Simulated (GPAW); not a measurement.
# XANES of KBr at the Br K edge

KBr (space group Pm3̄m, No. 221); a = 4.043 Å. Nearest to the absorbing atom are eight K at 3.50 Å and six Br at 4.04 Å. GPAW gave the spectrum, with LDA and dipole transitions into the empty bands. One of the 4 atoms of the repeated cell carries a full core hole. Each line is drawn as a Gaussian of 2.52 eV full width that widens to 3.5 eV at 25 eV.

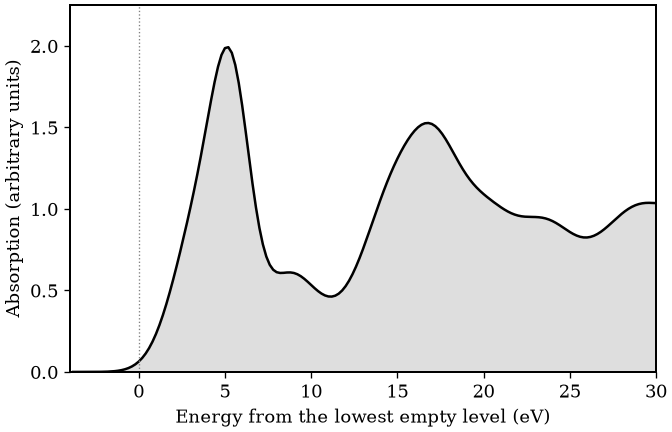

A K edge shows transitions from the 1s level into empty p states on the absorbing atom. The strongest maximum lies 5.1 eV above the lowest empty level, with another at 16.7 eV (77 % of its height). It climbs through half its greatest height at 3.0 eV. With holes 5.7 Å apart the shape may not be converged with the size of the cell. KBr normally takes another structure (Fm3̄m).

Unless a measurement is named, the values are calculated.

Run times and hardware (GPAW, LDA, KBr, cutoff 430 eV), all on 4 MPI ranks of AMD EPYC 9R14 (Zen 4), shared host:

| run | atoms | k-mesh | spectrum's k-mesh | empty bands | core hole | wall time |
| --- | --- | --- | --- | --- | --- | --- |
| SCF | 2 | 6×6×6 | – | – | – | 3.9 s |
| core-level spectrum | 4 | 5×5×5 | 5×5×5 | 82 | FCH | 9.8 s |
